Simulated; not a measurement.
# Counting the atoms in a cell of Ca₂Si

Ca₂Si in the cubic space group Fm3̄m, with a = 7.165 Å. Cell and atoms were relaxed with PBE.

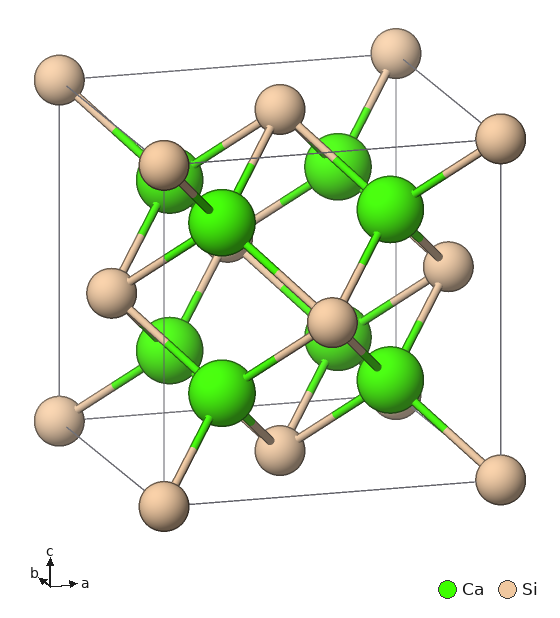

The picture shows more atoms than one cell owns: a corner is shared by eight cells, an edge by four and a face by two. That gives:

| element | place | drawn | share of each | atoms |
| --- | --- | --- | --- | --- |
| Ca | inside | 8 | 1 | 8 |
| Si | at a corner | 8 | 1/8 | 1 |
| Si | on a face | 6 | 1/2 | 3 |

So the cell holds 8 Ca and 4 Si, which is four formula units of Ca₂Si.

Its volume is 367.88 Å³ and the atoms in it weigh 432.96 u, so the density is 432.96 × 1.6605 / 367.88 = 1.95 g/cm³.

The structure is taken as given: this run doesn't tell whether it is the form that the compound takes at room conditions.

Cost of the run (cell relaxation, PBE, Ca2Si, 3 atoms, k-mesh 7×7×7, cutoff 420 eV): 2.4 s of wall time on 1 thread of Intel Xeon 6975P-C (Granite Rapids), shared host.
